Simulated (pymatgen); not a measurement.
# AlNi₂ seen with X-rays and with neutrons

AlNi₂ (space group P3̄m1, No. 164), with a = 3.974 Å and c = 4.904 Å (computed by DFT). Both patterns were computed from this one structure by kinematic theory, for Cu Kα radiation (1.5418 Å) and neutrons of 1.225 Å (nuclear scattering alone). The axis d doesn’t depend on the wavelength, so lines of the same planes stand at the same place.

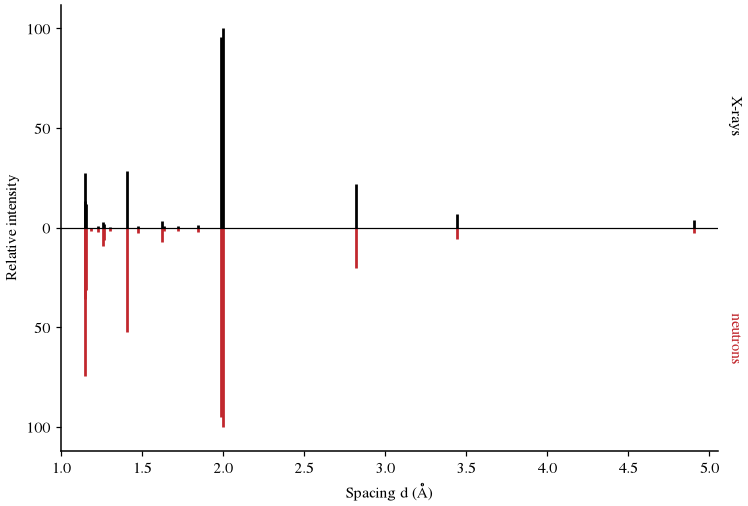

(012), at d = 1.997 Å, is the strongest line with both in the range shown. (122) goes from 27 % with X-rays to 74 % with neutrons. X-rays scatter from electrons, so Ni with 28 of them outweighs Al with 13, and the atoms' scattering falls off towards small d. Neutrons scatter from nuclei, without such a fall-off, and with scattering lengths that have nothing to do with the number of electrons: 10.3 fm for Ni and 3.4 fm for Al. The X-ray pattern was computed with a B factor of 0.3 Å², the neutron pattern with the atoms at rest. Both patterns are scaled to their strongest line in the range shown; lines under about 0.5 % are missing. The run says nothing on whether this crystal structure is the stable one.

Wall times of the underlying runs (pymatgen, AlNi2), all on 1 thread of Arm Neoverse V2, shared host:

| run | wall time |
| --- | --- |
| X-ray powder pattern | 1.1 s |
| neutron powder pattern | 1.1 s |
